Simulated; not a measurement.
## Geometry relaxation, with input and output: GaAs (part 1 of 2)

The run: geometry relaxation of GaAs (4 atoms in the cell). Method and program: DFT PBE+D3(BJ), scalar-relativistic, plane waves, PAW, PAW set soft_1, no spin polarisation.

The structure derives from a Materials Project entry. Figures and captions count atoms from 1; the log counts them from 0 in places.

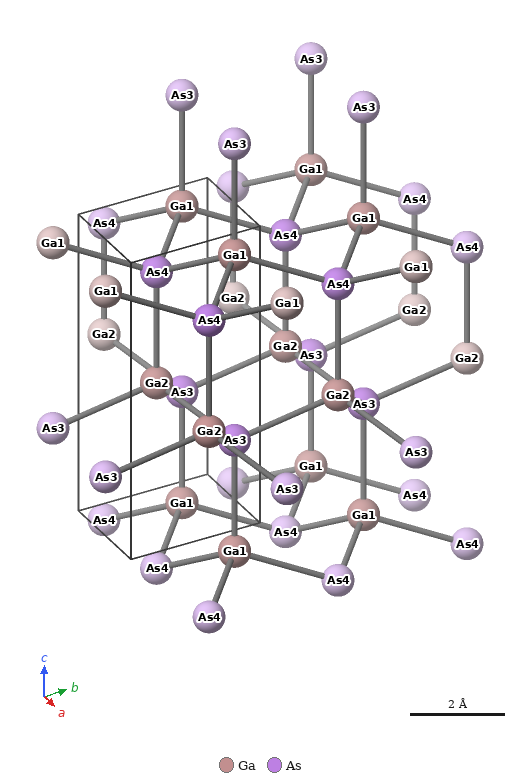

**Figure 1.** The starting structure (ball-and-stick view of the cell of the calculation, repeated 2 × 2 × 1, seen slightly off an axis; neighbours outside the cell are drawn fainter; atoms are numbered from 1 in the order of the input). An atom can appear more than once, as a periodic image.

### Input file
```yaml
crystal:
  lattice:
    - [3.9935904432, 0.0, 0.0]
    - [-1.9967952216, 3.4585507761, 0.0]
    - [0.0, 0.0, 6.58610919]
  atoms:
    - { symbol: Ga, position: [0.33333333, 0.66666667, 0.9999841] }
    - { symbol: Ga, position: [0.66666667, 0.33333333, 0.4999841] }
    - { symbol: As, position: [0.33333333, 0.66666667, 0.3740159] }
    - { symbol: As, position: [0.66666667, 0.33333333, 0.8740159] }
basis:
  ecutwfc: 420
kpoints:
  mp_grid: { grid: [12, 12, 6] }
hamiltonian:
  xc: pbe
  pseudopotentials: { kind: paw, paw: { folder: soft_1 } }
  dispersion: d3bj
scf:
  occupations: { method: gaussian, width: 0.02 }
output:
  forces: true
  stress: true
  eigenvalues: true
  write_density: true
  write_potential: true
  elf: true
  volumetric_format: npy
relax:
  adjacent_minimum: "off"
  f_tol: 0.005
  max_steps: 80
  cell: { stress_tol: 0.05 }
```

Run as:
```bash
dft run input.yaml --threads 4 --pin off --max-ram 12288MiB --backend cpu --events-out ev --progress --plain --runs-dir out
```

### Log
```
Engine: dft, aarch64-unknown-linux-gnu
Pseudopotentials: kind: paw
Pseudopotential: Ga, paw, valence charge 13, recommended cutoff 420 eV (normal), [file]
Pseudopotential: As, paw, valence charge 15, recommended cutoff 420 eV (normal), [file]
Functional definition: PBE
  parameter kappa = 0.804
  parameter beta = 0.06672455060314922
  exchange = pbe_x(kappa = kappa, mu = beta*pi^2/3)
  correlation = pbe_c(beta = beta)
Crystal: 4 atoms, lattice volume = 90.968 Å³
Basis set: ecut = 420 eV, 1763 PW (Γ), exchange–correlation on 54×54×90 points (8 copies of the dense FFT grid, shifted against one another)
Bands: 34, of which v1, the nominal top of the filled ones, is band 28 counted from 1 (27 counted from 0)
Symmetry: 12 space group operations
Space group: P63mc (ITA 186), of the structure as read, at distance tolerance 4.5e-5 Å
k-points: 76 of 864 (time reversal used)
Non-local potential: Ga, projectors of the file, l = 0: 2, l = 1: 2, l = 2: 3, l = 3: 1
Non-local potential: As, projectors of the file, l = 0: 2, l = 1: 2, l = 2: 3, l = 3: 1
PAW form: soft (Blöchl's): semilocal exchange-correlation on the pseudo side does not see the compensation charge
PAW one-centre angular grid: Ga, 590 points (default); XC on 64 Gauss nodes
PAW one-centre angular grid: As, 590 points (default); XC on 64 Gauss nodes
Initial density: superposition of atomic densities (chi_scale 0.1, normalization cell, long waves kept (reshape's long-wave potential 0.00 eV rms))
Initial wavefunctions: pseudopotential atomic-orbital guess
Functional: x = pbe(κ = 0.804, μ = 0.2195149727645171), c = pbe(β = 0.06672455060314922)
SCF iter   1: F=—  HF=-17281.127969 eV  |F-HF|=—  |Δ(HF+E_count)|=         —  Δρ=4.36e-2  dr2=9.64e-1  ethr=3.10e-3  ⟨swp⟩=6.1  Hψ=9748  notcnv=0
preconditioner: auto → Resta (q_TF=auto, 2.516 Å⁻¹)  ε∞=3.5  [insulator: Δε(μ)=0.482 eV  Ē_g=14.869 eV  σ=0.020 eV  W_gap=1.00  n_scr=22 (ndim 8)  ℏωp=23.4 eV  f_vac=0.016  D(μ)=0.00/eV (n_scr^D=0)  ε∞_Penn≈3.5]
SCF iter   2: F=—  HF=-17281.016165 eV  |F-HF|=—  |Δ(HF+E_count)|=   1.12e-1  Δρ=2.38e-2  dr2=3.45e-1  ethr=1.72e-3  ⟨swp⟩=2.0  Hψ=3538  notcnv=0  defer=110
SCF iter   3: F=—  HF=-17280.959137 eV  |F-HF|=—  |Δ(HF+E_count)|=   5.70e-2  Δρ=3.45e-3  dr2=1.33e-2  ethr=6.16e-4  ⟨swp⟩=3.0  Hψ=4188  notcnv=0  defer=110
SCF iter   4: F=—  HF=-17280.950514 eV  |F-HF|=—  |Δ(HF+E_count)|=   8.62e-3  Δρ=2.09e-3  dr2=3.86e-3  ethr=2.37e-5  ⟨swp⟩=2.1  Hψ=4197  notcnv=0  defer=110
SCF iter   5: F=—  HF=-17280.953833 eV  |F-HF|=—  |Δ(HF+E_count)|=   3.32e-3  Δρ=6.19e-4  dr2=3.48e-4  ethr=6.89e-6  ⟨swp⟩=2.0  Hψ=3428  notcnv=0  defer=110
SCF iter   6: F=—  HF=-17280.954222 eV  |F-HF|=—  |Δ(HF+E_count)|=   3.90e-4  Δρ=8.77e-5  dr2=1.01e-5  ethr=6.21e-7  ⟨swp⟩=2.0  Hψ=4107  notcnv=0  defer=110
SCF iter   7: F=—  HF=-17280.954242 eV  |F-HF|=—  |Δ(HF+E_count)|=   1.98e-5  Δρ=3.95e-5  dr2=1.61e-6  ethr=1.80e-8  ⟨swp⟩=2.0  Hψ=4619  notcnv=0  defer=110
SCF iter   8: F=—  HF=-17280.954242 eV  |F-HF|=—  |Δ(HF+E_count)|=   6.10e-7  Δρ=2.21e-5  dr2=3.73e-7  ethr=2.88e-9  ⟨swp⟩=2.0  Hψ=4602  notcnv=0  defer=110
SCF iter   9: F=-17280.954242 eV  HF=-17280.954242 eV  |F-HF|=2.09e-8  |Δ(HF+E_count)|=   8.50e-7  Δρ=3.94e-6  dr2=1.09e-8  ethr=1.79e-10  ⟨swp⟩=13.9  Hψ=19315  notcnv=0
SCF 1 converged in 9 iterations: F = -17280.954242 eV  dr2 = 1.09e-8
  greatest PAW one-centre occupation: 0.999 electrons in one spin orbital (limit 2), on the As atom at site 2 (counted from 0), in its partial waves of l = 2
relax step   1: F+E_penalty+E_count = -17280.95424248 eV  Δ(F+E_penalty+E_count) = +0.000e0 eV  max|allowed force component| = 1.586e-2 eV/Å  Δτ_max = 0.0000 Å  P = +0.344 GPa  Ω = 90.968 Å³  (9 SCF iters, dr2 threshold 1.00e-7 eV, accepted)
Crystal: 4 atoms, lattice volume = 91.355 Å³
Initial density: handed on by an earlier stage of this run
Initial wavefunctions: those handed on with the density
iter 1 solved again at ethr=7.29e-8 eV; its pass at ethr=3.10e-3 eV (dr2=4.08e-5 eV) is discarded
SCF iter   1: F=—  HF=-17280.954676 eV  |F-HF|=—  |Δ(HF+E_count)|=         —  Δρ=2.54e-4  dr2=4.18e-5  ethr=7.29e-8  ⟨swp⟩=2.4  Hψ=12382  notcnv=0
preconditioner: auto → Resta (q_TF=auto, 2.515 Å⁻¹)  ε∞=3.6  [insulator: Δε(μ)=0.434 eV  Ē_g=14.595 eV  σ=0.020 eV  W_gap=1.00  n_scr=22 (ndim 8)  ℏωp=23.3 eV  f_vac=0.078  D(μ)=0.00/eV (n_scr^D=0)  ε∞_Penn≈3.6]
SCF iter   2: F=—  HF=-17280.954661 eV  |F-HF|=—  |Δ(HF+E_count)|=   1.45e-5  Δρ=1.38e-4  dr2=1.56e-5  ethr=7.29e-8  ⟨swp⟩=1.0  Hψ=2584  notcnv=0
SCF iter   3: F=—  HF=-17280.954663 eV  |F-HF|=—  |Δ(HF+E_count)|=   1.16e-6  Δρ=3.03e-5  dr2=1.10e-6  ethr=2.79e-8  ⟨swp⟩=2.2  Hψ=3970  notcnv=0
SCF iter   4: F=-17280.954663 eV  HF=-17280.954662 eV  |F-HF|=2.26e-7  |Δ(HF+E_count)|=   2.95e-7  Δρ=1.87e-5  dr2=2.64e-7  ethr=5.41e-10  ⟨swp⟩=9.8  Hψ=22735  notcnv=0
SCF 2 converged in 4 iterations: F = -17280.954663 eV  dr2 = 2.64e-7
relax step   2: F+E_penalty+E_count = -17280.95466255 eV  Δ(F+E_penalty+E_count) = -4.201e-4 eV  max|allowed force component| = 5.691e-5 eV/Å  Δτ_max = 0.0012 Å  P = +0.050 GPa  Ω = 91.355 Å³  energy of the carried Pulay correction = -8.106e-5 eV  (4 SCF iters, dr2 threshold 3.03e-7 eV, accepted)
Crystal: 4 atoms, lattice volume = 91.430 Å³
Basis set: ecut = 420 eV, 1787 PW (Γ), exchange–correlation on 54×54×90 points (8 copies of the dense FFT grid, shifted against one another)
iter 1 solved again at ethr=6.27e-9 eV; its pass at ethr=3.10e-3 eV (dr2=3.51e-6 eV) is discarded
SCF iter   1: F=—  HF=-17280.954677 eV  |F-HF|=—  |Δ(HF+E_count)|=         —  Δρ=7.89e-5  dr2=4.03e-6  ethr=6.27e-9  ⟨swp⟩=2.6  Hψ=12711  notcnv=0
preconditioner: auto → Resta (q_TF=auto, 2.514 Å⁻¹)  ε∞=3.5  [insulator: Δε(μ)=0.430 eV  Ē_g=14.594 eV  σ=0.020 eV  W_gap=1.00  n_scr=22 (ndim 8)  ℏωp=23.3 eV  f_vac=0.078  D(μ)=0.00/eV (n_scr^D=0)  ε∞_Penn≈3.5]
SCF iter   2: F=—  HF=-17280.954664 eV  |F-HF|=—  |Δ(HF+E_count)|=   1.27e-5  Δρ=4.33e-5  dr2=1.52e-6  ethr=6.27e-9  ⟨swp⟩=1.0  Hψ=2584  notcnv=0
SCF iter   3: F=—  HF=-17280.954664 eV  |F-HF|=—  |Δ(HF+E_count)|=   2.15e-7  Δρ=7.98e-6  dr2=6.91e-8  ethr=2.71e-9  ⟨swp⟩=2.0  Hψ=3192  notcnv=0
SCF iter   4: F=—  HF=-17280.954664 eV  |F-HF|=—  |Δ(HF+E_count)|=   6.08e-8  Δρ=4.14e-6  dr2=1.93e-8  ethr=2.36e-11  ⟨swp⟩=8.2  Hψ=16598  notcnv=0
SCF iter   5: F=-17280.954664 eV  HF=-17280.954664 eV  |F-HF|=3.09e-9  |Δ(HF+E_count)|=   5.83e-9  Δρ=1.38e-6  dr2=1.86e-9  ethr=2.36e-11  ⟨swp⟩=7.2  Hψ=15413  notcnv=0
SCF 3 converged in 5 iterations: F = -17280.954664 eV  dr2 = 1.86e-9
relax step   3: F+E_penalty+E_count = -17280.95466433 eV  Δ(F+E_penalty+E_count) = -1.779e-6 eV  max|allowed force component| = 7.046e-4 eV/Å  Δτ_max = 0.0004 Å  P = -0.003 GPa  Ω = 91.430 Å³  energy of the carried Pulay correction = -9.658e-5 eV  (5 SCF iters, dr2 threshold 1.32e-8 eV, accepted)
Initial wavefunctions: pseudopotential atomic-orbital guess (no wavefunctions were taken with the density)
iter 1 solved again at ethr=3.32e-7 eV; its pass at ethr=3.10e-3 eV (dr2=1.86e-4 eV) is discarded
SCF iter   1: F=—  HF=-17280.954591 eV  |F-HF|=—  |Δ(HF+E_count)|=         —  Δρ=1.06e-4  dr2=2.23e-7  ethr=3.32e-7  ⟨swp⟩=3.0  Hψ=15727  notcnv=0
preconditioner: auto → Resta (q_TF=auto, 2.514 Å⁻¹)  ε∞=3.5  [insulator: Δε(μ)=0.431 eV  Ē_g=14.594 eV  σ=0.020 eV  W_gap=1.00  n_scr=22 (ndim 8)  ℏωp=23.3 eV  f_vac=0.078  D(μ)=0.00/eV (n_scr^D=0)  ε∞_Penn≈3.5]
SCF iter   2: F=—  HF=-17280.954714 eV  |F-HF|=—  |Δ(HF+E_count)|=   1.23e-4  Δρ=5.39e-5  dr2=7.15e-8  ethr=3.98e-10  ⟨swp⟩=2.1  Hψ=4089  notcnv=0
SCF iter   3: F=—  HF=-17280.954760 eV  |F-HF|=—  |Δ(HF+E_count)|=   4.58e-5  Δρ=4.96e-6  dr2=4.73e-9  ethr=1.28e-10  ⟨swp⟩=2.0  Hψ=3922  notcnv=0
SCF iter   4: F=—  HF=-17280.954760 eV  |F-HF|=—  |Δ(HF+E_count)|=   2.58e-7  Δρ=9.93e-7  dr2=1.93e-10  ethr=8.45e-12  ⟨swp⟩=2.0  Hψ=3952  notcnv=0
SCF iter   5: F=—  HF=-17280.954760 eV  |F-HF|=—  |Δ(HF+E_count)|=   1.32e-8  Δρ=2.87e-7  dr2=5.74e-11  ethr=1.00e-12  ⟨swp⟩=5.7  Hψ=11915  notcnv=0
SCF iter   6: F=-17280.954760 eV  HF=-17280.954760 eV  |F-HF|=1.82e-11  |Δ(HF+E_count)|=  8.62e-10  Δρ=5.74e-8  dr2=2.65e-12  ethr=1.00e-12  ⟨swp⟩=5.7  Hψ=10840  notcnv=0
SCF 4 converged in 6 iterations: F = -17280.954760 eV  dr2 = 2.65e-12
relax step   4: F+E_penalty+E_count = -17280.95475986 eV  Δ(F+E_penalty+E_count) = -9.553e-5 eV  max|allowed force component| = 7.115e-4 eV/Å  Δτ_max = 0.0000 Å  P = -0.003 GPa  Ω = 91.430 Å³  stress off target by 9.48e-3 GPa  SCF on the basis re-selected at this cell (its energy is not comparable with the rows above)  (6 SCF iters)
```

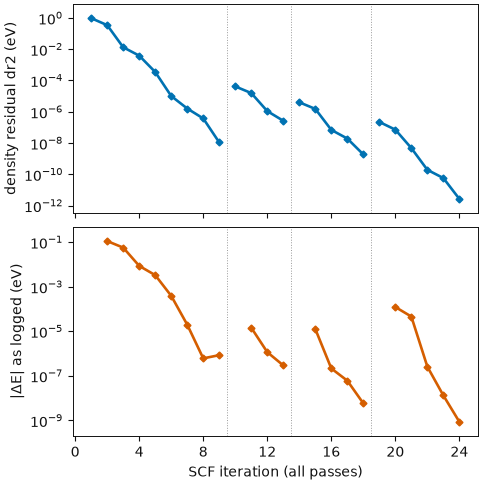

**Figure 2.** Convergence of the self-consistent field: density residual dr2 and size of the energy change against the SCF iteration. The dotted lines part the SCF passes of the relaxation: geometry steps, rejected trials and re-solves on a re-selected basis. The passes take 9, 4, 5 and 6 iterations.

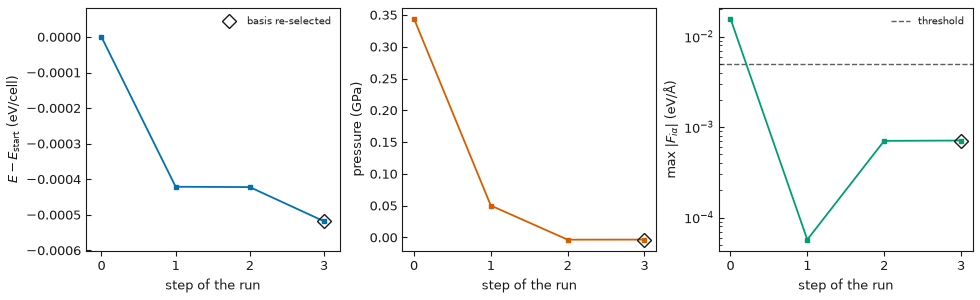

**Figure 3.** Progress of the relaxation, step by step (the first geometry is step 0 here and step 1 in the log). The energy falls by 0.4 meV per cell of the calculation in 2 geometry steps. Largest force component: 0.016 eV/Å at the start, 0.00071 eV/Å at the end. Pressure: 0.34 GPa at the start and 0.00 GPa at the end. The atoms keep their places relative to the cell (all moves are under 0.005 Å). A last SCF at the same geometry on a re-selected plane-wave basis shifts the energy by −0.1 meV per cell of the calculation.

A run of the PBE+D3(BJ) cell relaxation behind this (4 atoms in its input) needed 29 s of wall time on 4 threads of Arm Neoverse V1, with a peak memory of 0.49 GiB. The host was shared, so the time is rough. The program was a development build.
